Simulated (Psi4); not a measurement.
# revPBE/def2-TZVPPD run of HNO (nitroxyl)

Aim: the energy change on altering one bond length of HNO (nitroxyl) at revPBE/def2-TZVPPD, from 2 runs. Input form: a Python script.

The calculation is run with Psi4 1.11.

1 further run of the same task is left out (set aside as unsound or not needed).

**Experimental background.**

From NIST CCCBDB, for the gas: dipole moment 1.67 D.

How close the calculation comes is told below.

## (1) The molecule

HNO: 3 atoms, total charge 0, spin state singlet. As SMILES, `N=O`. The shape is that of a PBE0-D4/def2-TZVP optimisation.

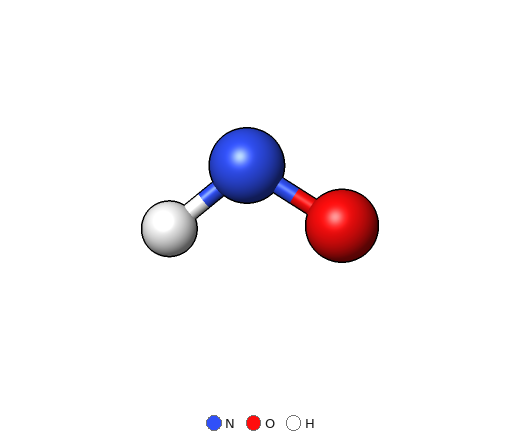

The structure, seen from a chosen angle (nitrogen blue, oxygen red, hydrogen white).

## (2) Energy and gradient at revPBE/def2-TZVPPD

File job.py:

```python
import psi4

psi4.set_memory(2200000000)
psi4.set_num_threads(1)
psi4.set_output_file('output.dat', False)

mol = psi4.geometry("""
0 1
N     -0.283700     0.312790    -0.117160
O      0.755300     0.397200     0.456500
H     -0.471600    -0.709980    -0.339350
symmetry c1
no_reorient
no_com
""")

psi4.set_options({
    'puream': True,
    'e_convergence': 1e-09,
    'd_convergence': 1e-08,
    'scf_type': 'pk',
    'dft_radial_points': 99,
    'dft_spherical_points': 590,
})

e_tot, wfn = psi4.gradient('revpbe/def2-TZVPPD', return_wfn=True)
psi4.oeprop(wfn, 'DIPOLE', 'MAYER_INDICES', 'MULLIKEN_CHARGES', title='REVPBE')
print('gradient / Eh bohr^-1')
print(e_tot.np.round(6))
print(f'energy = {wfn.energy():.10f} Eh')
```

Launch:

```console
$ python job.py
```

output.dat:

```text
[...]
  Running in c1 symmetry.
[...]
  Nuclear repulsion =   30.697191710216305
[...]
  Multiplicity = 1
[...]
  Nalpha       = 8
  Nbeta        = 8
[...]
    Number of basis functions: 94
[...]
   @RKS iter   1:  -130.41639827990366   -1.83322e-01   4.83269e-03 ADIIS/DIIS
[...]
   @RKS iter  11:  -130.50228110926685   -6.53699e-13   6.82401e-10 DIIS
[...]
    Orbital Energies [Eh]
    ---------------------
    Doubly Occupied:
       1A    -18.847688     2A    -14.119659     3A     -1.105185
       4A     -0.661465     5A     -0.485569     6A     -0.437295
       7A     -0.404654     8A     -0.198429
[...]
  @RKS Final Energy:  -130.50228110926685
   => Energetics <=
    Nuclear Repulsion Energy =             30.6971917102163054
    One-Electron Energy =                -238.5324711173276455
    Two-Electron Energy =                  93.0671752187634240
    DFT Exchange-Correlation Energy =     -15.7341769209189462
    Empirical Dispersion Energy =           0.0000000000000000
    VV10 Nonlocal Energy =                  0.0000000000000000
    Total Energy =                       -130.5022811092668462
[...]
  -Total Gradient:
     Atom            X                  Y                   Z
    ------   -----------------  -----------------  -----------------
       1        0.026986461194    -0.007490643852     0.013761583845
       2       -0.030189152592    -0.003600767181    -0.016803227836
       3        0.003203936339     0.011091203305     0.003042295044
[...]
 Multipole Moments:
 ------------------------------------------------------------------------------------
     Multipole            Electronic (a.u.)      Nuclear  (a.u.)        Total (a.u.)
 ------------------------------------------------------------------------------------
 L = 1.  Multiply by 2.5417464519 to convert [e a0] to [Debye]
 Dipole X            :         -6.9730431            6.7744792           -0.1985639
 Dipole Y            :         -9.3146903            8.8007380           -0.5139522
 Dipole Z            :         -4.8783569            4.7101991           -0.1681578
 Magnitude           :                                                    0.5760656
[...]
  Mulliken Charges: (a.u.)
   Center  Symbol    Alpha    Beta     Spin     Total
       1     N     3.48337  3.48337  0.00000  0.03325
       2     O     4.07342  4.07342  0.00000 -0.14683
       3     H     0.44321  0.44321  0.00000  0.11358
   Total alpha =  8.00000, Total beta =  8.00000, Total charge = -0.00000
  Mayer Bond Indices:
[...]
```

The script printed:

```text
gradient / Eh bohr^-1
[[ 0.026986 -0.007491  0.013762]
 [-0.030189 -0.003601 -0.016803]
 [ 0.003204  0.011091  0.003042]]
energy = -130.5022811093 Eh
```

Wall time 27 s (1 thread of Intel Xeon at 2.50GHz (Skylake/Cascade Lake), shared host); peak memory 0.8 GiB.

## (3) The distorted shape at the same level

File hno.py:

```python
import psi4

psi4.set_memory('2200 MB')
psi4.set_num_threads(1)
psi4.set_output_file('psi4.out', False)

m = psi4.geometry("""
0 1
N     -0.227324     0.619652    -0.050496
O      0.811676     0.704062     0.523164
H     -0.471600    -0.709980    -0.339350
symmetry c1
no_reorient
no_com
""")

psi4.set_options({
    'basis': 'def2-TZVPPD',
    'puream': True,
    'e_convergence': 1e-09,
    'd_convergence': 1e-08,
    'scf_type': 'pk',
    'dft_radial_points': 99,
    'dft_spherical_points': 590,
})

E, wfn = psi4.gradient('REVPBE', return_wfn=True)
psi4.oeprop(wfn, 'QUADRUPOLE', 'WIBERG_LOWDIN_INDICES', 'LOWDIN_CHARGES')
print('gradient / Eh bohr^-1')
print(E.np.round(6))
print(f'energy = {wfn.energy():.10f} Eh')
```

Launch:

```console
$ python hno.py
```

psi4.out:

```text
[...]
  Running in c1 symmetry.
[...]
  Nuclear repulsion =   29.605711767497866
[...]
  Multiplicity = 1
[...]
  Nalpha       = 8
  Nbeta        = 8
[...]
    Number of basis functions: 94
[...]
   @RKS iter   1:  -130.39946355508633   -2.54286e-01   4.71483e-03 ADIIS/DIIS
[...]
   @RKS iter  10:  -130.48369773312578   -3.55556e-11   7.17784e-09 DIIS
[...]
    Orbital Energies [Eh]
    ---------------------
    Doubly Occupied:
       1A    -18.871963     2A    -14.152453     3A     -1.118023
       4A     -0.627672     5A     -0.471676     6A     -0.449799
       7A     -0.420534     8A     -0.212421
[...]
  @RKS Final Energy:  -130.48369773312578
   => Energetics <=
    Nuclear Repulsion Energy =             29.6057117674978656
    One-Electron Energy =                -236.2521659988586862
    Two-Electron Energy =                  91.7953233655924237
    DFT Exchange-Correlation Energy =     -15.6325668673573954
    Empirical Dispersion Energy =           0.0000000000000000
    VV10 Nonlocal Energy =                  0.0000000000000000
    Total Energy =                       -130.4836977331257799
[...]
  -Total Gradient:
     Atom            X                  Y                   Z
    ------   -----------------  -----------------  -----------------
       1       -0.006068730876     0.048518718392     0.002411264794
       2        0.012096481711    -0.002194408295     0.006305279364
       3       -0.006028478212    -0.046324635902    -0.008716977118
[...]
 Multipole Moments:
 ------------------------------------------------------------------------------------
     Multipole            Electronic (a.u.)      Nuclear  (a.u.)        Total (a.u.)
 ------------------------------------------------------------------------------------
 L = 1.  Multiply by 2.5417464519 to convert [e a0] to [Debye]
 Dipole X            :         -8.4124381            8.3725072           -0.0399309
 Dipole Y            :        -17.6830864           17.4990151           -0.1840713
 Dipole Z            :         -6.6431552            6.5998496           -0.0433056
 Magnitude           :                                                    0.1932669
 L = 2.  Multiply by 1.3450342976 to convert [e a0^2] to [Debye ang]
 Quadrupole XX       :        -30.0342986           20.9074540           -9.1268446
 Quadrupole XY       :        -13.8941774           14.0005596            0.1063822
[...]
```

On the terminal:

```text
gradient / Eh bohr^-1
[[-0.006069  0.048519  0.002411]
 [ 0.012096 -0.002194  0.006305]
 [-0.006028 -0.046325 -0.008717]]
energy = -130.4836977331 Eh
```

Run time: 27 s. Hardware: 1 thread of Intel Xeon at 2.50GHz (Skylake/Cascade Lake), shared host; peak memory 0.8 GiB.

## (4) Summary of results

Level: revPBE/def2-TZVPPD.

| quantity | value |
| --- | --- |
| first shape: total energy | -130.50228 Eh |
| first shape: dipole moment | 1.46 D |
| first shape: HOMO energy | -5.40 eV |
| first shape: LUMO energy | -4.18 eV |
| first shape: HOMO–LUMO gap | 1.22 eV |
| first shape: largest force on an atom | 1.786 eV/Å |
| distorted shape: total energy | -130.48370 Eh |
| distorted shape: dipole moment | 0.49 D |
| distorted shape: HOMO energy | -5.78 eV |
| distorted shape: LUMO energy | -4.42 eV |
| distorted shape: HOMO–LUMO gap | 1.36 eV |
| distorted shape: largest force on an atom | 2.517 eV/Å |
| energy change with the N1–H3 bond stretched from 1.063 to 1.382 Å | 0.506 eV |

With the N1–H3 bond stretched from 1.063 to 1.382 Å the energy rises by 0.51 eV (48.8 kJ/mol). The first shape isn't relaxed at this level, so the change isn't measured from a minimum. The largest force (first shape) is 1.79 eV/Å: the shape isn't a stationary point for this species at this level. Mulliken charges (first shape) run from -0.15 on O2 to +0.11 on H3; in a basis this large or diffuse they mean little. The measured dipole moment is 1.67 D (NIST CCCBDB); the computed value is 0.21 D (12 %) too low.
